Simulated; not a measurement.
# Na2WO4 (Fd-3m): H_i (bond centre, by O), q = +1

How does the lattice of Na2WO4 (Fd-3m) respond to H_i (bond centre, by O) at charge +1, and which states lie at the filling edge? The model is a cell of 56 host atoms with 1 H put in.

Main program and level: unnamed code; plane-wave PAW DFT, PBEsol; relaxation and single points of a defect supercell at fixed charge in a uniform background.

## 1. Starting point

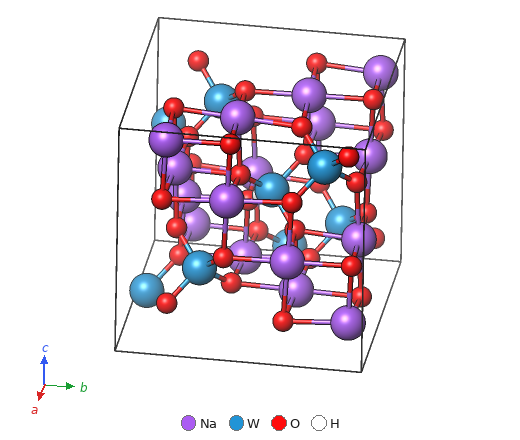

The cell as given, slightly off an axis (sodium purple, tungsten blue, oxygen red, hydrogen white).

The cell holds 57 atoms: 16 Na, 8 W, 32 O and 1 H. Cell: a = 9.109 Å, b = 9.109 Å, c = 9.109 Å, α = 90.0°, β = 90.0°, γ = 90.0°. It derives from Na2WO4 (space group Fd-3m). Nearest the centre at fractional (0.443, 0.443, 0.443): H57 at 0.00 Å, O53 at 0.89 Å, W24 at 0.90 Å, O47 at 2.25 Å, O42 at 2.25 Å, O52 at 2.25 Å, Na9 at 3.03 Å, Na1 at 3.03 Å. The cell carries charge +1.

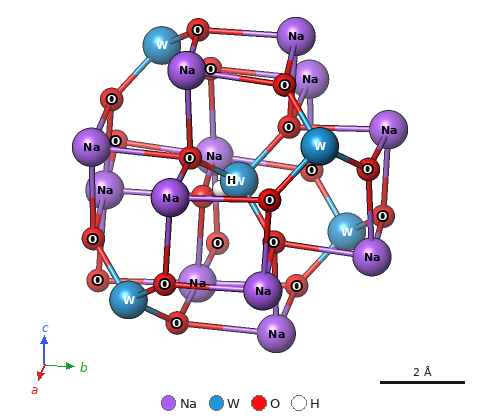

The atoms within 5 Å of the centre.

Known beforehand: the electronic dielectric constant, 2.87, and the static one, 6.09, from a response run on this crystal (DFPT, PBEsol) at that run's own cell.

The cell's shortest repeat is 9.1 Å.

## 2. Relaxing the atoms, PBEsol

Each atom starts 0.05 Å or so off its site in a random direction: a symmetric start keeps its symmetry, and would miss off-centre moves and Jahn–Teller distortions. Forces are taken at the zone centre alone. The cell holds 1 electron fewer than the neutral one, with a uniform background that keeps it neutral on the whole.

File qp1.relax_smeared/input.yaml:

```yaml
crystal:
  lattice:
    - [9.1091061, 0.0, 0.0]
    - [0.0, 9.1091061, 0.0]
    - [0.0, 0.0, 9.1091061]
  atoms:
    - { symbol: Na, position: [0.125, 0.375, 0.375] }
    - { symbol: Na, position: [0.125, 0.875, 0.875] }
    - { symbol: Na, position: [0.625, 0.375, 0.875] }
    - { symbol: Na, position: [0.625, 0.875, 0.375] }
    - { symbol: Na, position: [0.375, 0.125, 0.375] }
    - { symbol: Na, position: [0.375, 0.625, 0.875] }
    - { symbol: Na, position: [0.875, 0.125, 0.875] }
    - { symbol: Na, position: [0.875, 0.625, 0.375] }
    - { symbol: Na, position: [0.375, 0.375, 0.125] }
    - { symbol: Na, position: [0.375, 0.875, 0.625] }
    - { symbol: Na, position: [0.875, 0.375, 0.625] }
    - { symbol: Na, position: [0.875, 0.875, 0.125] }
    - { symbol: Na, position: [0.125, 0.125, 0.125] }
    - { symbol: Na, position: [0.125, 0.625, 0.625] }
    - { symbol: Na, position: [0.625, 0.125, 0.625] }
    - { symbol: Na, position: [0.625, 0.625, 0.125] }
    - { symbol: W, position: [0.25, 0.25, 0.75] }
    - { symbol: W, position: [0.25, 0.75, 0.25] }
    - { symbol: W, position: [0.75, 0.25, 0.25] }
    - { symbol: W, position: [0.75, 0.75, 0.75] }
    - { symbol: W, position: [0.0, 0.0, 0.5] }
    - { symbol: W, position: [0.0, 0.5, 0.0] }
    - { symbol: W, position: [0.5, 0.0, 0.0] }
    - { symbol: W, position: [0.5, 0.5, 0.5] }
    - { symbol: O, position: [0.36328797, 0.13671203, 0.63671203] }
    - { symbol: O, position: [0.36328797, 0.63671203, 0.13671203] }
    - { symbol: O, position: [0.86328797, 0.13671203, 0.13671203] }
    - { symbol: O, position: [0.86328797, 0.63671203, 0.63671203] }
    - { symbol: O, position: [0.13671203, 0.36328797, 0.63671203] }
    - { symbol: O, position: [0.13671203, 0.86328797, 0.13671203] }
    - { symbol: O, position: [0.63671203, 0.36328797, 0.13671203] }
    - { symbol: O, position: [0.63671203, 0.86328797, 0.63671203] }
    - { symbol: O, position: [0.13671203, 0.13671203, 0.86328797] }
    - { symbol: O, position: [0.13671203, 0.63671203, 0.36328797] }
    - { symbol: O, position: [0.63671203, 0.13671203, 0.36328797] }
    - { symbol: O, position: [0.63671203, 0.63671203, 0.86328797] }
    - { symbol: O, position: [0.36328797, 0.36328797, 0.86328797] }
    - { symbol: O, position: [0.36328797, 0.86328797, 0.36328797] }
    - { symbol: O, position: [0.86328797, 0.36328797, 0.36328797] }
    - { symbol: O, position: [0.86328797, 0.86328797, 0.86328797] }
    - { symbol: O, position: [0.38671203, 0.11328797, 0.11328797] }
    - { symbol: O, position: [0.38671203, 0.61328797, 0.61328797] }
    - { symbol: O, position: [0.88671203, 0.11328797, 0.61328797] }
    - { symbol: O, position: [0.88671203, 0.61328797, 0.11328797] }
    - { symbol: O, position: [0.11328797, 0.38671203, 0.11328797] }
    - { symbol: O, position: [0.11328797, 0.88671203, 0.61328797] }
    - { symbol: O, position: [0.61328797, 0.38671203, 0.61328797] }
    - { symbol: O, position: [0.61328797, 0.88671203, 0.11328797] }
    - { symbol: O, position: [0.11328797, 0.11328797, 0.38671203] }
    - { symbol: O, position: [0.11328797, 0.61328797, 0.88671203] }
    - { symbol: O, position: [0.61328797, 0.11328797, 0.88671203] }
    - { symbol: O, position: [0.61328797, 0.61328797, 0.38671203] }
    - { symbol: O, position: [0.38671203, 0.38671203, 0.38671203] }
    - { symbol: O, position: [0.38671203, 0.88671203, 0.88671203] }
    - { symbol: O, position: [0.88671203, 0.38671203, 0.88671203] }
    - { symbol: O, position: [0.88671203, 0.88671203, 0.38671203] }
  supercell: [1, 1, 1]
  defects:
    - { interstitial: { symbol: H, position: [0.442943, 0.442943, 0.442943] } }
total_charge: 1
basis:
  ecutwfc: 420
  xc_grid: 2
hamiltonian:
  xc: pbesol
kpoints:
  mp_grid: { grid: [1, 1, 1] }
scf:
  occupations: { method: fermi_dirac, width: 0.01 }
  max_iter: 80
output:
  forces: true
  charged_corrections: { epsilon: 2.87, static_epsilon: 6.09 }
relax:
  f_tol: 0.01
  max_steps: 80
  random_displacement: { amplitude: 0.05, seed: 7 }
checkpoint:
  write: "../qp1.relax_smeared.run"
  compress: false
  write_wavefunctions: true
  write_every: 100000
```

The run is started by

```console
$ dft run input.yaml --threads 4 --pin off --max-ram 7536MiB --backend cpu --events-out ev --progress --plain --runs-dir out
```

Numbers of over 12 decimals in the logs are rounded to 6 here.

Log:

```text
[... repeated set-up lines and file paths are left out, and long positions are rounded to six places ...]
Engine: dft, x86_64-unknown-linux-gnu
Pseudopotentials: kind: paw
Pseudopotential: Na, paw, valence charge 9, recommended cutoff 420 eV (normal), Na.paw
Pseudopotential: W, paw, valence charge 14, recommended cutoff 420 eV (normal), W.paw
Pseudopotential: O, paw, valence charge 6, recommended cutoff 420 eV (normal), O.paw
Pseudopotential: H, paw, valence charge 1, recommended cutoff 420 eV (normal), H.paw
Functional definition: PBEsol
  exchange = pbesol_x
  correlation = pbesol_c
Crystal: 57 atoms, lattice volume = 755.835 Å³
Basis set: ecut = 420 eV, 14771 PW (Γ), exchange–correlation on 128×128×128 points (8 copies of the dense FFT grid, shifted against one another)
Bands: 281, of which v1, the nominal top of the filled ones, is band 224 counted from 1 (223 counted from 0)
Symmetry: 1 space group operations
k-points: 1
Non-local potential: Na, projectors of the file, l = 0: 3, l = 1: 2, l = 2: 1
Non-local potential: W, projectors of the file, l = 0: 3, l = 1: 2, l = 2: 2, l = 3: 1
Non-local potential: O, projectors of the file, l = 0: 2, l = 1: 2, l = 2: 1
Non-local potential: H, projectors of the file, l = 0: 2, l = 1: 1
PAW form: soft (Blöchl's): semilocal exchange-correlation on the pseudo side does not see the compensation charge
PAW frozen core: Na, regenerated for the run's functional, and the local potential with it (the file was generated under x = pbe(κ = 0.804, μ = 0.219515), c = pbe(β = 0.066725))
PAW frozen core: W, regenerated for the run's functional, and the local potential with it (the file was generated under x = pbe(κ = 0.804, μ = 0.219515), c = pbe(β = 0.066725))
PAW frozen core: O, regenerated for the run's functional, and the local potential with it (the file was generated under x = pbe(κ = 0.804, μ = 0.219515), c = pbe(β = 0.066725))
PAW one-centre angular grid: Na, 110 points (default); XC on 64 Gauss nodes
PAW one-centre angular grid: W, 590 points (default); XC on 64 Gauss nodes
PAW one-centre angular grid: O, 110 points (default); XC on 64 Gauss nodes
PAW one-centre angular grid: H, 110 points (default); XC on 64 Gauss nodes
Initial density: superposition of atomic densities (neutral atoms scaled as one to the charged cell's electrons: chi_scale 0, normalization atom), corrected by the library's trained network
Initial wavefunctions: pseudopotential atomic-orbital guess
Functional: x = pbesol(κ = 0.804, μ = 0.123457), c = pbesol(β = 0.046)
SCF iter   1: F=—  HF=-123653.598076 eV  |F-HF|=—  |Δ(HF+E_count)|=         —  Δρ=2.54e-2  dr2=6.53e0  ethr=1.77e-3  ⟨swp⟩=6.0  Hψ=1009  notcnv=0  defer=39
preconditioner: auto → Resta (q_TF=auto, 2.501 Å⁻¹)  ε∞=3.5  [insulator: Δε(μ)=3.588 eV  Ē_g=16.124 eV  σ=0.010 eV  W_gap=1.00  n_scr=202 (ndim 8)  ℏωp=25.3 eV  f_vac=0.048  D(μ)=0.00/eV (n_scr^D=0)  ε∞_Penn≈3.5]
SCF iter   2: F=—  HF=-123652.390972 eV  |F-HF|=—  |Δ(HF+E_count)|=    1.21e0  Δρ=1.43e-2  dr2=2.14e0  ethr=1.46e-3  ⟨swp⟩=3.0  Hψ=531  notcnv=0  defer=53
SCF iter   3: F=—  HF=-123652.031638 eV  |F-HF|=—  |Δ(HF+E_count)|=   3.59e-1  Δρ=5.19e-3  dr2=4.58e-1  ethr=4.77e-4  ⟨swp⟩=3.0  Hψ=507  notcnv=0  defer=53
SCF iter   4: F=—  HF=-123651.901623 eV  |F-HF|=—  |Δ(HF+E_count)|=   1.30e-1  Δρ=5.64e-3  dr2=2.95e-1  ethr=1.02e-4  ⟨swp⟩=4.0  Hψ=761  notcnv=0  defer=53
SCF iter   5: F=—  HF=-123651.838214 eV  |F-HF|=—  |Δ(HF+E_count)|=   6.34e-2  Δρ=1.22e-3  dr2=1.62e-2  ethr=6.59e-5  ⟨swp⟩=5.0  Hψ=414  notcnv=0  defer=53
SCF iter   6: F=—  HF=-123651.836594 eV  |F-HF|=—  |Δ(HF+E_count)|=   1.62e-3  Δρ=1.09e-3  dr2=9.43e-3  ethr=3.62e-6  ⟨swp⟩=5.0  Hψ=540  notcnv=0  defer=51
SCF iter   7: F=—  HF=-123651.835313 eV  |F-HF|=—  |Δ(HF+E_count)|=   1.28e-3  Δρ=2.94e-4  dr2=5.28e-4  ethr=2.11e-6  ⟨swp⟩=2.0  Hψ=412  notcnv=0  defer=51
SCF iter   8: F=—  HF=-123651.843396 eV  |F-HF|=—  |Δ(HF+E_count)|=   8.08e-3  Δρ=1.61e-4  dr2=1.93e-4  ethr=1.18e-7  ⟨swp⟩=2.0  Hψ=460  notcnv=0  defer=51
SCF iter   9: F=—  HF=-123651.843413 eV  |F-HF|=—  |Δ(HF+E_count)|=   1.65e-5  Δρ=5.45e-5  dr2=2.20e-5  ethr=4.30e-8  ⟨swp⟩=2.0  Hψ=406  notcnv=0  defer=51
SCF iter  10: F=—  HF=-123651.843423 eV  |F-HF|=—  |Δ(HF+E_count)|=   1.01e-5  Δρ=2.60e-5  dr2=4.72e-6  ethr=4.90e-9  ⟨swp⟩=2.0  Hψ=357  notcnv=0  defer=51
SCF iter  11: F=—  HF=-123651.843425 eV  |F-HF|=—  |Δ(HF+E_count)|=   2.73e-6  Δρ=2.41e-5  dr2=4.84e-6  ethr=5.58e-10  ⟨swp⟩=5.0  Hψ=872  notcnv=0
SCF iter  12: F=-123651.843425 eV  HF=-123651.843425 eV  |F-HF|=9.04e-8  |Δ(HF+E_count)|=   3.63e-7  Δρ=5.75e-6  dr2=2.67e-7  ethr=5.58e-10  ⟨swp⟩=3.0  Hψ=811  notcnv=0
SCF 1 converged in 12 iterations: F = -123651.843425 eV  dr2 = 2.67e-7
  greatest PAW one-centre occupation: 1.000 electrons in one spin orbital (limit 2), on the W atom at site 21 (counted from 0), in its partial waves of l = 0
relax step   1: F+E_penalty+E_count = -123651.84342516 eV  Δ(F+E_penalty+E_count) = +0.000e0 eV  max|allowed force component| = 5.318e1 eV/Å  Δτ_max = 0.0000 Å  (12 SCF iters, dr2 threshold 2.50e-6 eV, accepted)
[... the SCF cycles and remarks between the steps are left out from here to the last step ...]
relax step   2: F+E_penalty+E_count = -123667.24807066 eV  Δ(F+E_penalty+E_count) = -1.540e1 eV  max|allowed force component| = 8.246e0 eV/Å  Δτ_max = 0.1968 Å  (8 SCF iters, dr2 threshold 1.00e-4 eV, accepted)
relax step   3: F+E_penalty+E_count = -123669.73204070 eV  Δ(F+E_penalty+E_count) = -2.484e0 eV  max|allowed force component| = 3.925e0 eV/Å  Δτ_max = 0.1999 Å  (7 SCF iters, dr2 threshold 1.00e-4 eV, accepted)
relax step   4: F+E_penalty+E_count = -123670.84340620 eV  Δ(F+E_penalty+E_count) = -1.111e0 eV  max|allowed force component| = 2.891e0 eV/Å  Δτ_max = 0.1948 Å  (7 SCF iters, dr2 threshold 1.00e-4 eV, accepted)
relax step   5: F+E_penalty+E_count = -123671.43229895 eV  Δ(F+E_penalty+E_count) = -5.889e-1 eV  max|allowed force component| = 3.061e0 eV/Å  Δτ_max = 0.1981 Å  (6 SCF iters, dr2 threshold 1.00e-4 eV, accepted)
relax step   6: F+E_penalty+E_count = -123672.20305579 eV  Δ(F+E_penalty+E_count) = -7.708e-1 eV  max|allowed force component| = 3.343e0 eV/Å  Δτ_max = 0.1975 Å  (6 SCF iters, dr2 threshold 1.00e-4 eV, accepted)
relax step   7: F+E_penalty+E_count = -123673.37551991 eV  Δ(F+E_penalty+E_count) = -1.172e0 eV  max|allowed force component| = 4.344e0 eV/Å  Δτ_max = 0.1979 Å  (7 SCF iters, dr2 threshold 1.00e-4 eV, accepted)
relax step   8: F+E_penalty+E_count = -123674.32438955 eV  Δ(F+E_penalty+E_count) = -9.489e-1 eV  max|allowed force component| = 2.984e0 eV/Å  Δτ_max = 0.1948 Å  (6 SCF iters, dr2 threshold 1.00e-4 eV, accepted)
relax step   9: F+E_penalty+E_count = -123674.86870659 eV  Δ(F+E_penalty+E_count) = -5.443e-1 eV  max|allowed force component| = 1.721e0 eV/Å  Δτ_max = 0.1904 Å  (7 SCF iters, dr2 threshold 1.00e-4 eV, accepted)
relax step  10: F+E_penalty+E_count = -123675.08195680 eV  Δ(F+E_penalty+E_count) = -2.133e-1 eV  max|allowed force component| = 6.644e-1 eV/Å  Δτ_max = 0.2000 Å  (6 SCF iters, dr2 threshold 1.00e-4 eV, accepted)
relax step  11: F+E_penalty+E_count = -123675.22775379 eV  Δ(F+E_penalty+E_count) = -1.458e-1 eV  max|allowed force component| = 2.823e-1 eV/Å  Δτ_max = 0.1961 Å  (6 SCF iters, dr2 threshold 6.58e-5 eV, accepted)
relax step  12: F+E_penalty+E_count = -123675.28355901 eV  Δ(F+E_penalty+E_count) = -5.581e-2 eV  max|allowed force component| = 2.794e-1 eV/Å  Δτ_max = 0.1949 Å  (7 SCF iters, dr2 threshold 1.19e-5 eV, accepted)
relax step  13: F+E_penalty+E_count = -123675.29954267 eV  Δ(F+E_penalty+E_count) = -1.598e-2 eV  max|allowed force component| = 1.549e-1 eV/Å  Δτ_max = 0.0450 Å  (6 SCF iters, dr2 threshold 1.41e-5 eV, accepted)
relax step  14: F+E_penalty+E_count = -123675.30307033 eV  Δ(F+E_penalty+E_count) = -3.528e-3 eV  max|allowed force component| = 7.352e-2 eV/Å  Δτ_max = 0.0110 Å  (5 SCF iters, dr2 threshold 7.37e-6 eV, accepted)
relax step  15: F+E_penalty+E_count = -123675.30409085 eV  Δ(F+E_penalty+E_count) = -1.021e-3 eV  max|allowed force component| = 3.296e-2 eV/Å  Δτ_max = 0.0113 Å  (6 SCF iters, dr2 threshold 1.22e-6 eV, accepted)
relax step  16: F+E_penalty+E_count = -123675.30440808 eV  Δ(F+E_penalty+E_count) = -3.172e-4 eV  max|allowed force component| = 2.590e-2 eV/Å  Δτ_max = 0.0120 Å  (7 SCF iters, dr2 threshold 2.18e-7 eV, accepted)
relax step  17: F+E_penalty+E_count = -123675.30440677 eV  Δ(F+E_penalty+E_count) = +1.312e-6 eV  max|allowed force component| = 5.245e-2 eV/Å  Δτ_max = 0.0065 Å  (6 SCF iters, dr2 threshold 1.35e-7 eV, rejected (line search))
relax step  18: F+E_penalty+E_count = -123675.30440806 eV  Δ(F+E_penalty+E_count) = +1.695e-8 eV  max|allowed force component| = 2.590e-2 eV/Å  Δτ_max = 0.0000 Å  (7 SCF iters, accepted)
relax step  19: F+E_penalty+E_count = -123675.30440722 eV  Δ(F+E_penalty+E_count) = +8.458e-7 eV  max|allowed force component| = 5.237e-2 eV/Å  Δτ_max = 0.0064 Å  (6 SCF iters, dr2 threshold 4.14e-7 eV, rejected (line search))
SCF iter   1: F=—  HF=-123675.299919 eV  |F-HF|=—  |Δ(HF+E_count)|=         —  Δρ=2.10e-4  dr2=1.76e-4  ethr=3.47e-7  ⟨swp⟩=4.0  Hψ=645  notcnv=0  defer=52
SCF iter   2: F=—  HF=-123675.299883 eV  |F-HF|=—  |Δ(HF+E_count)|=   3.59e-5  Δρ=1.09e-4  dr2=4.69e-5  ethr=3.93e-8  ⟨swp⟩=2.0  Hψ=457  notcnv=0  defer=52
SCF iter   3: F=—  HF=-123675.304506 eV  |F-HF|=—  |Δ(HF+E_count)|=   4.62e-3  Δρ=5.73e-5  dr2=2.08e-5  ethr=1.05e-8  ⟨swp⟩=3.0  Hψ=447  notcnv=0  defer=52
SCF iter   4: F=—  HF=-123675.304502 eV  |F-HF|=—  |Δ(HF+E_count)|=   3.70e-6  Δρ=1.35e-5  dr2=1.22e-6  ethr=4.63e-9  ⟨swp⟩=2.0  Hψ=405  notcnv=0  defer=52
SCF iter   5: F=—  HF=-123675.304503 eV  |F-HF|=—  |Δ(HF+E_count)|=   2.91e-7  Δρ=8.00e-6  dr2=4.01e-7  ethr=2.73e-10  ⟨swp⟩=3.0  Hψ=358  notcnv=0  defer=52
SCF iter   6: F=-123675.304503 eV  HF=-123675.304503 eV  |F-HF|=2.03e-8  |Δ(HF+E_count)|=   6.52e-8  Δρ=3.41e-6  dr2=7.93e-8  ethr=2.23e-11  ⟨swp⟩=3.0  Hψ=878  notcnv=0
SCF 20 converged in 6 iterations: F = -123675.304503 eV  dr2 = 7.93e-8
relax step  20: F+E_penalty+E_count = -123675.30450271 eV  Δ(F+E_penalty+E_count) = -9.464e-5 eV  max|allowed force component| = 6.383e-3 eV/Å  Δτ_max = 0.0031 Å  (6 SCF iters, accepted)
NSCF: frozen V_eff on 1 k-points
the band table was solved once a step of the walk had ended and its energy, with any forces and stress, was formed, with the checks that follow a solve (1016 applications of the Hamiltonian). They found nothing against the state; [...]
SCF converged after 6 iterations
Free energy (F): -123675.304503 eV
Harris-Foulkes:  -123675.304503 eV  (|F-HF|=2.03e-8)
Internal energy: -123675.304503 eV  (E = F + TS)
E sigma→0 (E₀):  -123675.304503 eV
Fermi energy:    6.581381 eV
--- Per-component energies (eV) ---
  E_band       = -5806.338494
  E_kinetic    = 11098.906975
  E_local      = -40192.058138  (includes V_loc(G=0)·N_el)
  E_nonlocal   = 3421.102875
  E_hartree    = 14153.736047
  E_xc         = -5051.819888
  E_vxc        = -5671.687862  (∫ρ·V_xc dr)
  E_paw        = -76411.024126  (= ΣΔE_a)
  E_vpaw       = -2770.149406  (= ΣTr[D̂ρ^β])
  E_aug_tail   = 0.077692  (compensation charges beyond the density's cutoff)
  E_ewald      = -30698.004590
  E_core_change = 3.778651  (= ΣΔE_core)
  E_smearing   = -0.000000  (= −TS)
  E_closure    = 0.000000  (closes the sum)
  E_deformation_potential = 14.278557  (in the stress; not in F)
  Σ components = -123675.304503   (vs F -123675.304503, Δ=0.00e0)
--- Forces (eV/Å), atoms counted from 1 ---
  atom   1  Na     0.00072375     0.00012074     0.00040073
  atom   2  Na    -0.00027216    -0.00086597     0.00023340
  [... 2 atoms left out ...]
  atom   5  Na    -0.00225856    -0.00103773     0.00086085
  [... 3 atoms left out ...]
  atom   9  Na     0.00057644    -0.00007736     0.00013227
  [... 14 atoms left out ...]
  atom  24  W     -0.00269226    -0.00456009    -0.00069537
  atom  25  O      0.00298333    -0.00018653    -0.00638048
  [... 16 atoms left out ...]
  atom  42  O     -0.00274285     0.00149482     0.00148602
  [... 4 atoms left out ...]
  atom  47  O      0.00026167     0.00028675     0.00078431
  [... 4 atoms left out ...]
  atom  52  O      0.00243699     0.00166360    -0.00270111
  atom  53  O      0.00243650     0.00117995     0.00429536
  [... 3 atoms left out ...]
  atom  57  H      0.00384215    -0.00044840    -0.00022890
  max |Σ_I F_I| component: 2.08e-4 eV/Å
--- Charged-cell corrections in eV (Makov–Payne, q = +1.000 e, ε = 6.090) ---
  F (periodic)     = -123675.304503  (uncorrected; the corrections below are reported, never added to it)
  E_corr1          = +0.368242  (monopole, q²α_M/2εL)
  F Makov-Payne    = -123674.936260  (F + E_corr1; no measured alignment; for a localised charge, not one spread in a band: unchecked)
  no potential alignment in this run, which stands beside a crystal: run the host's input off dft write-host-input, and read the two finished runs by dft place-levels (neither reads a slab, a wire or a sheet, whose cell leaves a vacuum)
--- Band table (eV) ---
  k-point 0: bands = ["-69.1520", "-68.6623", "-68.3901", "-68.3664", [... 273 left out ...] "14.4342", "14.4991", "14.5145", "14.5352"]
--- Relaxed structure (20 steps of the walk, 18 accepted, 0 SCFs on fresh bases) ---
  F+E_penalty+E_count = -123675.30450271 eV   max|allowed force component| = 6.383e-3 eV/Å
  atoms:
    - { symbol: Na, position: [0.113697, 0.373359, 0.370957] }
    - { symbol: Na, position: [0.126387, 0.875688, 0.874102] }
    [... 2 atoms left out ...]
    - { symbol: Na, position: [0.375100, 0.096040, 0.348229] }
    [... 3 atoms left out ...]
    - { symbol: Na, position: [0.372627, 0.372429, 0.119498] }
    [... 14 atoms left out ...]
    - { symbol: W, position: [0.506806, 0.505706, 0.508223] }
    - { symbol: O, position: [0.365174, 0.165314, 0.612452] }
    [... 16 atoms left out ...]
    - { symbol: O, position: [0.395476, 0.620055, 0.617421] }
    [... 4 atoms left out ...]
    - { symbol: O, position: [0.621711, 0.401495, 0.622800] }
    [... 4 atoms left out ...]
    - { symbol: O, position: [0.612042, 0.611975, 0.385514] }
    - { symbol: O, position: [0.385683, 0.365380, 0.414700] }
    [... 3 atoms left out ...]
    - { symbol: H, position: [0.373702, 0.282994, 0.495636] }
```

Wall time 45 s (4 threads of Intel Xeon Platinum 8488C (Sapphire Rapids), shared host); peak memory 1.1 GiB; 2.5 min of CPU time.

(Part 1 of 2 ends here.)

[Logs are printed without paths, hosts, clocks, repeated set-up lines and the standing remarks that a program may print on its own settings, such as how far it seeks lower states.]

[Hosts, paths, dates, database ids (printed as entryN), source tags and the programs' standing remarks are cut or masked in the printed files.]

[A defect's name tells the site on which it was built; relaxed atoms can leave that site.]

[For some hosts the program warned that the k-mesh of the response run may be too coarse for force constants and the static dielectric constant; such warnings are not shown here.]
